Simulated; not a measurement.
# MoNH+ (sextet): from Hartree-Fock to the top rungs, def2-SVP

Aim: climb from Hartree-Fock through coupled cluster and multireference methods for MoNH+ (sextet) at one geometry and basis, and see what each rung misses.

Method: def2-SVP, core rule «outside noble gas», up to 5 orbitals frozen; program: unnamed code, Gaussian basis.

Plan: UHF; CCSD(T) on ROHF; CCSD(T) on UHF; CISD as a restricted active space (open shells left free, so some higher excitations enter); CCSDT(Q) on ROHF; CCSDT(Q) on UHF; CASSCF and MRCISD+Q, 11 electrons in 11 orbitals; CASSCF and NEVPT2, 11 electrons in 11 orbitals.

13 further runs of the same task are left out: 7 that didn't finish, 6 set aside as unsound or not needed. Runs told in other sessions of the task aren't counted.

**1. The system**

The geometry is a PBE0/def2-TZVP stationary point (not a proven minimum). No spin-orbit coupling is included. Elements past krypton take def2 core potentials.

3 atoms, charge 1, spin multiplicity 6.

Atoms are counted from 1 here; the program's logs count them from 0.

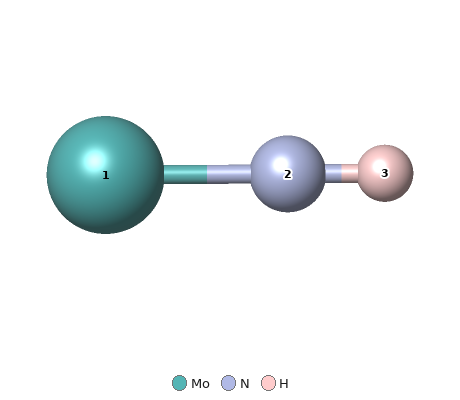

The structure; molybdenum teal, nitrogen light blue, hydrogen pink; atoms are numbered from 1 in the order of the file.

Coordinates:

```xyz
3

Mo    0.00000    0.00000    1.61950
N     0.00000    0.00000   -0.29920
H     0.00000    0.00000   -1.32030
```

In the tables R marks a restricted open-shell determinant and U an unrestricted one; 'valence' is the active space of 11 electrons in 11 orbitals; energies count from the table's Hartree-Fock row.

**2. UHF**

Input file in.yaml:

```yaml
crystal:
  periodic: [false, false, false]
  atoms:
    - {symbol: Mo, position_ang: [0.000000, 0.000000, 1.619500]}
    - {symbol: N, position_ang: [0.000000, 0.000000, -0.299200]}
    - {symbol: H, position_ang: [0.000000, 0.000000, -1.320300]}
basis:
  gaussian: {orbitals: def2-SVP}
total_charge: 1
magnetization: {spin_polarized: true, initial_magnetization: 5}
hamiltonian: {xc: hf}
output: {orbitals: {seedname: orbitals}}
```

Run with:

```
$ dft run in.yaml --threads 1 --pin off --events-out ev --progress --plain --max-ram 2393MiB
```

The log of the run, cut to the lines that bear on the results:

```text
Functional definition: HF
  name "HF"
  cite "Fock, Z. Phys. 61, 126 (1930) doi:10.1007/BF01340294"
  parent pbe
[...]
522 factors; integrals over basis functions are off by at most 1.3e-3 eV
[...]
mean field -3325.52812121 eV, -122.2109043307 hartree, gradient 2.1e-5 eV, S^2 9.291666; 16 other end points of the search recorded, 0 dependent functions left out
reference -3325.52812121 eV, -122.2109043307 hartree; 13, 8 occupied and 37, 42 virtual orbitals, 522 factors
Total energy: -3325.52812121 eV, -122.2109043307 hartree
```

Run time: 3.2 s. Hardware: 1 thread of Arm Neoverse V2, shared host.

From the report: ⟨S²⟩ of the determinant 9.292 (pure sextet: 8.75). The determinant of HF (⟨S²⟩ 9.29) is far from a pure spin state, so its energy mixes those of several spin states; that is harmless only where they are near-degenerate.

**3. CCSD(T) on ROHF**

Changes to in.yaml since step 2:

```diff
@@ -9,4 +9,3 @@
 total_charge: 1
-magnetization: {spin_polarized: true, initial_magnetization: 5}
-hamiltonian: {xc: hf}
-output: {orbitals: {seedname: orbitals}}
+magnetization: {spin_polarized: false, initial_magnetization: 5}
+correlation: {method: ccsd_t, electrons: outside_noble_gas}
```

Launched as before.

The log of the run, cut to the lines that bear on the results:

```text
Functional definition: HF
  name "HF"
  cite "Fock, Z. Phys. 61, 126 (1930) doi:10.1007/BF01340294"
  parent pbe
[...]
522 factors; integrals over basis functions are off by at most 1.3e-3 eV
[...]
mean field -3325.11738225 eV, -122.1958099520 hartree, gradient 2.5e-6 eV, S^2 8.750000; 31 other end points of the search recorded, 0 dependent functions left out
[...]
determinant -3325.11738225 eV, -122.1958099520 hartree, with singles and doubles -3331.48407635 eV, -122.4297816447 hartree
determinant -3324.81690013 eV, -122.1847674378 hartree, with singles and doubles -3330.72430430 eV, -122.4018605372 hartree
determinant -3324.65982069 eV, -122.1789948750 hartree, with singles and doubles -3330.78729068 eV, -122.4041752439 hartree
determinant -3323.75361142 eV, -122.1456922987 hartree, with singles and doubles -3329.78631087 eV, -122.3673899143 hartree
[...]
determinant -3324.66943868 eV, -122.1793483298 hartree, with singles and doubles -3331.50311869 eV, -122.4304814379 hartree
determinant -3324.66943868 eV, -122.1793483298 hartree, with singles and doubles -3331.54501448 eV, -122.4320210800 hartree
determinant -3325.11738225 eV, -122.1958099520 hartree, with singles and doubles -3331.52983913 eV, -122.4314633959 hartree
unrestricted determinant -3325.52812121 eV, -122.2109043307 hartree, S^2 9.2917
5 core orbitals not correlated: weight in the atoms' cores, before any rotation towards them, 0.996 or more for the frozen orbitals, at most 0.002 for the correlated occupied ones
reference -3325.11738225 eV, -122.1958099520 hartree; 8, 3 occupied and 37, 42 virtual orbitals, 522 factors
second order -5.57623158 eV of doubles, -0.07952935 eV of singles
cycle   1  -6.41245846 eV  change   -1.6e-6 eV  update   6.0e-6
perturbative correction -0.37182760 eV, -0.0136644124 hartree
Total energy: -3331.90166831 eV, -122.4451278664 hartree
```

Run time: 22 s. Hardware: 1 thread of Arm Neoverse V2, shared host.

From the report: correlation -6.7843 eV; T1 0.054; largest double amplitude 0.14.

**4. CCSD(T) on UHF**

Changes to in.yaml since step 3:

```diff
@@ -9,3 +9,3 @@
 total_charge: 1
-magnetization: {spin_polarized: false, initial_magnetization: 5}
+magnetization: {spin_polarized: true, initial_magnetization: 5}
 correlation: {method: ccsd_t, electrons: outside_noble_gas}
```

Launched as before.

The log of the run, cut to the lines that bear on the results:

```text
Functional definition: HF
  name "HF"
  cite "Fock, Z. Phys. 61, 126 (1930) doi:10.1007/BF01340294"
  parent pbe
[...]
522 factors; integrals over basis functions are off by at most 1.3e-3 eV
[...]
mean field -3325.52812121 eV, -122.2109043307 hartree, gradient 4.1e-6 eV, S^2 9.291667; 29 other end points of the search recorded, 0 dependent functions left out
determinant -3325.52812121 eV, -122.2109043307 hartree, with singles and doubles -3331.55186398 eV, -122.4322727944 hartree
determinant -3325.07236782 eV, -122.1941557026 hartree, with singles and doubles -3330.80063071 eV, -122.4046654808 hartree
determinant -3324.83388635 eV, -122.1853916700 hartree, with singles and doubles -3330.84114067 eV, -122.4061541943 hartree
determinant -3324.03497383 eV, -122.1560321764 hartree, with singles and doubles -3329.88322767 eV, -122.3709515410 hartree
[...]
determinant -3322.56548845 eV, -122.1020295846 hartree, with singles and doubles -3328.16887883 eV, -122.3079503832 hartree
determinant -3322.56009812 eV, -122.1018314936 hartree, with singles and doubles -3328.03426585 eV, -122.3030034473 hartree
determinant -3322.39388451 eV, -122.0957232564 hartree, with singles and doubles -3328.30107752 eV, -122.3128085954 hartree
5 core orbitals not correlated: weight in the atoms' cores, before any rotation towards them, 0.994 or more for the frozen orbitals, at most 0.003 for the correlated occupied ones
reference -3325.52812121 eV, -122.2109043307 hartree; 8, 3 occupied and 37, 42 virtual orbitals, 522 factors
second order -4.92886966 eV of doubles, -0.00000000 eV of singles
cycle   1  -6.03371716 eV  change   -1.0e-2 eV  update   9.2e-3
[...]
cycle  15  -6.09395241 eV  change   -3.4e-6 eV  update   3.1e-6
perturbative correction -0.29693915 eV, -0.0109123126 hartree
Total energy: -3331.91901278 eV, -122.4457652639 hartree
```

It took 18 s on 1 thread of Arm Neoverse V2, shared host.

From the report: ⟨S²⟩ of the determinant 9.292 (pure sextet: 8.75); correlation -6.3909 eV; T1 0.066; largest double amplitude 0.13. The determinant of CCSD(T) (⟨S²⟩ 9.29) is far from a pure spin state, so its energy mixes those of several spin states; high orders of coupled cluster remove much of that, low ones don't.

**5. CISD as a restricted active space (open shells left free, so some higher excitations enter)**

Changes to in.yaml since step 4:

```diff
@@ -9,3 +9,3 @@
 total_charge: 1
-magnetization: {spin_polarized: true, initial_magnetization: 5}
-correlation: {method: ccsd_t, electrons: outside_noble_gas}
+magnetization: {spin_polarized: false, initial_magnetization: 5}
+correlation: {active_space: {ras: {orbitals: [3, 5, 37], electrons: 11, max_holes: 2, max_particles: 2}, fixed_orbitals: true}}
```

Same command.

The log of the run, cut to the lines that bear on the results:

```text
Functional definition: HF
  name "HF"
  cite "Fock, Z. Phys. 61, 126 (1930) doi:10.1007/BF01340294"
  parent pbe
[...]
522 factors; integrals over basis functions are off by at most 1.3e-3 eV
[...]
mean field -3325.11738225 eV, -122.1958099520 hartree, gradient 2.5e-6 eV, S^2 8.750000; 21 other end points of the search recorded, 0 dependent functions left out
reference -3325.11738225 eV, -122.1958099520 hartree; 13, 8 occupied and 37, 42 virtual orbitals, 522 factors
state -3331.06590550 eV, -122.4144141495 hartree
Total energy: -3331.06590550 eV, -122.4144141495 hartree
```

It took 21 s on 1 thread of Arm Neoverse V2, shared host.

From the report: 155,433 determinants.

**6. CCSDT(Q) on ROHF**

Changes to in.yaml since step 5:

```diff
@@ -10,2 +10,2 @@
 magnetization: {spin_polarized: false, initial_magnetization: 5}
-correlation: {active_space: {ras: {orbitals: [3, 5, 37], electrons: 11, max_holes: 2, max_particles: 2}, fixed_orbitals: true}}
+correlation: {method: ccsdt_q, electrons: outside_noble_gas}
```

Same command.

The log of the run, cut to the lines that bear on the results:

```text
Functional definition: HF
  name "HF"
  cite "Fock, Z. Phys. 61, 126 (1930) doi:10.1007/BF01340294"
  parent pbe
[...]
885 factors; integrals over basis functions are off by at most 1.3e-7 eV
[...]
mean field -3325.11747972 eV, -122.1958135341 hartree, gradient 2.4e-6 eV, S^2 8.750000; 31 other end points of the search recorded, 0 dependent functions left out
[...]
determinant -3325.11747972 eV, -122.1958135341 hartree, with singles and doubles -3331.48414109 eV, -122.4297840241 hartree
determinant -3324.81703398 eV, -122.1847723568 hartree, with singles and doubles -3330.72440656 eV, -122.4018642951 hartree
determinant -3324.65993142 eV, -122.1789989442 hartree, with singles and doubles -3330.78737267 eV, -122.4041782568 hartree
determinant -3323.75371099 eV, -122.1456959577 hartree, with singles and doubles -3329.78639081 eV, -122.3673928519 hartree
[...]
determinant -3324.66954049 eV, -122.1793520710 hartree, with singles and doubles -3331.54507634 eV, -122.4320233531 hartree
determinant -3325.11747972 eV, -122.1958135341 hartree, with singles and doubles -3331.52990235 eV, -122.4314657192 hartree
unrestricted determinant -3325.52820363 eV, -122.2109073595 hartree, S^2 9.2917
5 core orbitals not correlated: weight in the atoms' cores, before any rotation towards them, 0.996 or more for the frozen orbitals, at most 0.002 for the correlated occupied ones
reference -3325.11747972 eV, -122.1958135341 hartree; 8, 3 occupied and 37, 42 virtual orbitals, 885 factors
second order -5.57621390 eV of doubles, -0.07952796 eV of singles
cycle   1  -5.89044472 eV  change   -2.3e-1 eV  update   1.2e-1
[...]
cycle  41  -7.08154404 eV  change    4.4e-7 eV  update   3.5e-7
perturbative correction -0.10343874 eV, -0.0038013037 hartree
WARN: these amplitudes may be one of several solutions (largest doubles amplitude 0.71, level shift 0.00 eV)
Total energy: -3332.30246250 eV, -122.4598567812 hartree
```

It took 94 s on 1 thread of Arm Neoverse V2, shared host; peak memory 0.77 GiB.

From the report: correlation -7.1850 eV; T1 0.067; largest double amplitude 0.71. The report flags that the cluster equations may have other roots.

**7. CCSDT(Q) on UHF**

Changes to in.yaml since step 6:

```diff
@@ -9,3 +9,3 @@
 total_charge: 1
-magnetization: {spin_polarized: false, initial_magnetization: 5}
+magnetization: {spin_polarized: true, initial_magnetization: 5}
 correlation: {method: ccsdt_q, electrons: outside_noble_gas}
```

Same command.

The log of the run, cut to the lines that bear on the results:

```text
Functional definition: HF
  name "HF"
  cite "Fock, Z. Phys. 61, 126 (1930) doi:10.1007/BF01340294"
  parent pbe
[...]
885 factors; integrals over basis functions are off by at most 1.3e-7 eV
[...]
mean field -3325.52820363 eV, -122.2109073595 hartree, gradient 3.9e-6 eV, S^2 9.291662; 27 other end points of the search recorded, 0 dependent functions left out
determinant -3325.52820363 eV, -122.2109073595 hartree, with singles and doubles -3331.55192508 eV, -122.4322750398 hartree
determinant -3325.07249856 eV, -122.1941605070 hartree, with singles and doubles -3330.80073332 eV, -122.4046692518 hartree
determinant -3324.83399581 eV, -122.1853956926 hartree, with singles and doubles -3330.84122265 eV, -122.4061572072 hartree
determinant -3324.03507043 eV, -122.1560357265 hartree, with singles and doubles -3329.88330738 eV, -122.3709544702 hartree
[...]
determinant -3322.56555790 eV, -122.1020321369 hartree, with singles and doubles -3328.16893391 eV, -122.3079524072 hartree
determinant -3322.56016838 eV, -122.1018340757 hartree, with singles and doubles -3328.03431932 eV, -122.3030054125 hartree
determinant -3322.39399326 eV, -122.0957272529 hartree, with singles and doubles -3328.30116784 eV, -122.3128119146 hartree
5 core orbitals not correlated: weight in the atoms' cores, before any rotation towards them, 0.994 or more for the frozen orbitals, at most 0.003 for the correlated occupied ones
reference -3325.52820363 eV, -122.2109073595 hartree; 8, 3 occupied and 37, 42 virtual orbitals, 885 factors
second order -4.92885810 eV of doubles, -0.00000000 eV of singles
cycle   1  -5.39434838 eV  change   -4.7e-1 eV  update   9.3e-2
[...]
cycle   2  -6.72329719 eV  change   -2.2e-8 eV  update   8.5e-8
perturbative correction -0.11828017 eV, -0.0043467159 hartree
WARN: these amplitudes may be one of several solutions (largest doubles amplitude 0.67, level shift 0.00 eV)
Total energy: -3332.36978099 eV, -122.4623306901 hartree
```

Run time: 2.1 min. Hardware: 1 thread of Arm Neoverse V2, shared host; peak memory 0.72 GiB.

From the report: ⟨S²⟩ of the determinant 9.292 (pure sextet: 8.75); correlation -6.8416 eV; T1 0.069; largest double amplitude 0.67. The determinant of CCSDT(Q) (⟨S²⟩ 9.29) is far from a pure spin state, so its energy mixes those of several spin states; high orders of coupled cluster remove much of that, low ones don't. The report flags that the cluster equations may have other roots.

**8. CASSCF and MRCISD+Q, 11 electrons in 11 orbitals**

Changes to in.yaml since step 7:

```diff
@@ -9,3 +9,3 @@
 total_charge: 1
-magnetization: {spin_polarized: true, initial_magnetization: 5}
-correlation: {method: ccsdt_q, electrons: outside_noble_gas}
+magnetization: {spin_polarized: false, initial_magnetization: 5}
+correlation: {method: fic_mrcisd_q, electrons: outside_noble_gas, active_space: {window: {electrons: 11, orbitals: 11}, shells: [{species: H, l: s, shell: 1}, {species: Mo, l: s, shell: 5}, {species: Mo, l: d, shell: 4}, {species: "N", l: s, shell: 2}, {species: "N", l: p, shell: 2}]}}
```

The command is unchanged.

The log of the run, cut to the lines that bear on the results:

```text
Functional definition: HF
  name "HF"
  cite "Fock, Z. Phys. 61, 126 (1930) doi:10.1007/BF01340294"
  parent pbe
[...]
885 factors; integrals over basis functions are off by at most 1.3e-7 eV
[...]
mean field -3325.11747972 eV, -122.1958135341 hartree, gradient 2.4e-6 eV, S^2 8.750000; 21 other end points of the search recorded, 0 dependent functions left out
reference -3325.11747972 eV, -122.1958135341 hartree; 13, 8 occupied and 37, 42 virtual orbitals, 885 factors
state -3327.88188299 eV, -122.2974034804 hartree
contracted CI cycle   1: correlation 0.00000000 eV, 0.0000000000 hartree, residual 1.94e1 eV
contracted CI cycle   2: correlation -3.95925200 eV, -0.1454998272 hartree, residual 3.27e0 eV
contracted CI cycle   3: correlation -4.08311634 eV, -0.1500517579 hartree, residual 6.69e-1 eV
contracted CI cycle   4: correlation -4.08983265 eV, -0.1502985778 hartree, residual 2.13e-1 eV
contracted CI cycle   5: correlation -4.09066394 eV, -0.1503291270 hartree, residual 7.39e-2 eV
contracted CI cycle   6: correlation -4.09075193 eV, -0.1503323606 hartree, residual 2.40e-2 eV
contracted CI cycle   7: correlation -4.09076094 eV, -0.1503326918 hartree, residual 7.52e-3 eV
contracted CI cycle   8: correlation -4.09076184 eV, -0.1503327249 hartree, residual 2.50e-3 eV
contracted CI cycle   9: correlation -4.09076195 eV, -0.1503327287 hartree, residual 8.21e-4 eV
state -3327.88188299 eV, -122.2974034804 hartree; corrected -3332.20734689 eV, -122.4563613470 hartree
Total energy: -3332.20734689 eV, -122.4563613470 hartree
Checks for a lower state left out: starts, orbital_swaps
```

It took 16 s on 1 thread of Arm Neoverse V2, shared host; peak memory 0.95 GiB.

From the report: 6,849 determinants; active occupations 1.98, 1.97, 1.38, 1.38, 1.00, 1.00, 1.00, 0.62, 0.62, 0.03, 0.02.

**9. CASSCF and NEVPT2, 11 electrons in 11 orbitals**

Input file in.yaml:

```yaml
crystal:
  periodic: [false, false, false]
  atoms:
    - {symbol: Mo, position_ang: [0.000000, 0.000000, 1.619500]}
    - {symbol: N, position_ang: [0.000000, 0.000000, -0.299200]}
    - {symbol: H, position_ang: [0.000000, 0.000000, -1.320300]}
basis:
  gaussian: {orbitals: def2-SVP}
total_charge: 1
magnetization: {spin_polarized: false, initial_magnetization: 5}
correlation: {method: sc_nevpt2, electrons: outside_noble_gas, active_space: {window: {electrons: 11, orbitals: 11}, shells: [{species: H, l: s, shell: 1}, {species: Mo, l: s, shell: 5}, {species: Mo, l: d, shell: 4}, {species: "N", l: s, shell: 2}, {species: "N", l: p, shell: 2}]}}
```

Launched as before.

The log of the run, cut to the lines that bear on the results:

```text
Functional definition: HF
  name "HF"
  cite "Fock, Z. Phys. 61, 126 (1930) doi:10.1007/BF01340294"
  parent pbe
[...]
885 factors; integrals over basis functions are off by at most 1.3e-7 eV
[...]
mean field -3325.11747972 eV, -122.1958135341 hartree, gradient 2.4e-6 eV, S^2 8.750000; 21 other end points of the search recorded, 0 dependent functions left out
reference -3325.11747972 eV, -122.1958135341 hartree; 13, 8 occupied and 37, 42 virtual orbitals, 885 factors
state -3327.88188299 eV, -122.2974034804 hartree
state -3327.88188299 eV, -122.2974034804 hartree; corrected -3331.34352566 eV, -122.4246165022 hartree
Total energy: -3331.34352566 eV, -122.4246165022 hartree
Checks for a lower state left out: starts, orbital_swaps
```

Wall time 9 s (1 thread of Arm Neoverse V2, shared host).

From the report: 6,849 determinants; active occupations 1.98, 1.97, 1.38, 1.38, 1.00, 1.00, 1.00, 0.62, 0.62, 0.03, 0.02.

**10. Natural occupations**

Natural occupations of the CASSCF valence state about the gap (report; correlated orbitals 1 to 10): 1.981, 1.968, 1.381, 1.381, 1.001, 1.000, 1.000, 0.618, 0.618, 0.027. The count of effectively unpaired electrons, Σ n²(2 − n)², is 5.93; a single determinant of this spin has 5.

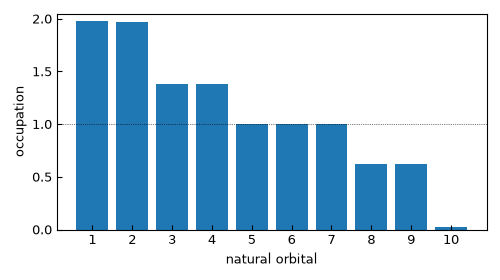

Natural occupations of the CASSCF valence state.

**11. The ladder**

No level here is safe as a reference; RCCSDT(Q) serves as a yardstick only. Rows without a time are mean-field rows or come out of runs for another level: lower rungs of the coupled-cluster runs, CASSCF and MRCISD of the multireference runs, or the Hartree-Fock search.

Differences are taken before rounding.

```csv
method,energy from the lowest ROHF (meV),from RCCSDT(Q) (meV),time
ROHF,0.0,+7185.1,
UHF,-410.7,+6774.3,
RMP2,-5655.8,+1529.3,
UMP2,-5339.6,+1845.5,
RCCSD,-6412.5,+772.6,
UCCSD,-6504.7,+680.4,
RCCSD(T),-6784.3,+400.8,22 s
UCCSD(T),-6801.6,+383.4,18 s
RCCSDT,-7081.6,+103.4,
UCCSDT,-7134.1,+51.0,
RCCSDT(Q),-7185.1,0,94 s
UCCSDT(Q),-7252.4,-67.3,2.1 min
CASSCF valence,-2764.5,+4420.6,
NEVPT2 valence,-6226.1,+958.9,9 s
MRCISD valence,-6855.3,+329.8,
MRCISD+Q valence,-7090.0,+95.1,16 s
```

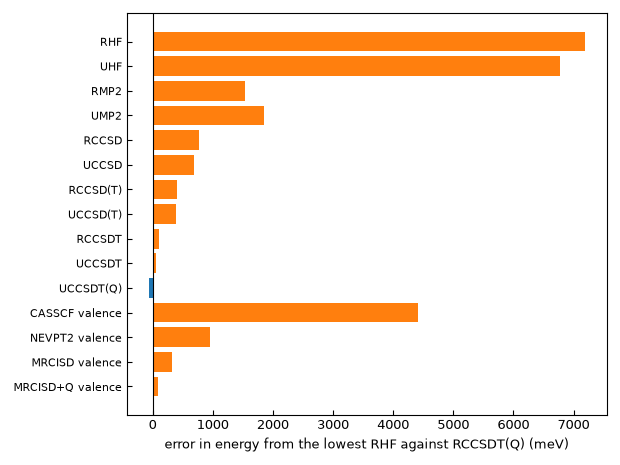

Deviations from RCCSDT(Q), method by method.

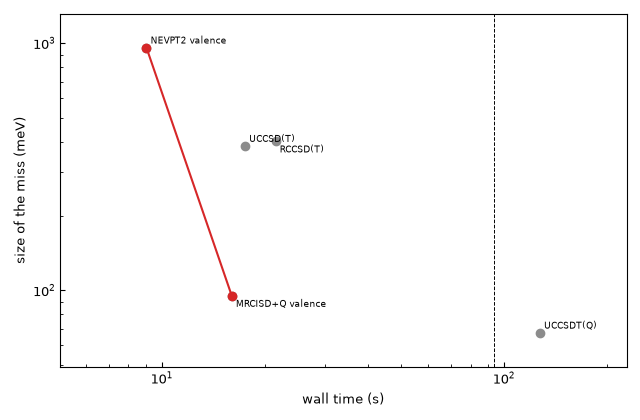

Miss against cost. Red marks the levels that no quicker level drawn beats (of those quicker than the yardstick), and the dashed line is the time of RCCSDT(Q). Times are from a shared host.

Not comparable, so not listed: CISD as a restricted active space (open shells left free, so some higher excitations enter) (they don't share determinant, frozen orbitals or solution with the rows shown, or repeat one).

The program flags RCCSDT(Q), UCCSDT(Q) as in doubt (see the logs), so the zero of the table is itself unsure.

**12. Results**

| quantity | value |
| --- | --- |
| RCCSDT(Q) from the ROHF energy | -7.1851 eV |
| RMP2 from RCCSDT(Q) | +1529.3 meV |
| UMP2 from RCCSDT(Q) | +1845.5 meV |
| RCCSD from RCCSDT(Q) | +772.6 meV |
| RCCSD(T) from RCCSDT(Q) | +400.8 meV |
| UCCSD(T) from RCCSDT(Q) | +383.4 meV |
| UCCSDT(Q) from RCCSDT(Q) | -67.3 meV |
| NEVPT2 valence from RCCSDT(Q) | +958.9 meV |
| MRCISD+Q valence from RCCSDT(Q) | +95.1 meV |
| T1 diagnostic | 0.054 |
| effectively unpaired electrons | 5.93 |

RCCSD(T) misses by +400.8 meV, 5.6 % of the correlation energy. With 5.9 effectively unpaired electrons against 5 the state is strongly multireference. Warnings: spin contamination; large T1 diagnostic.
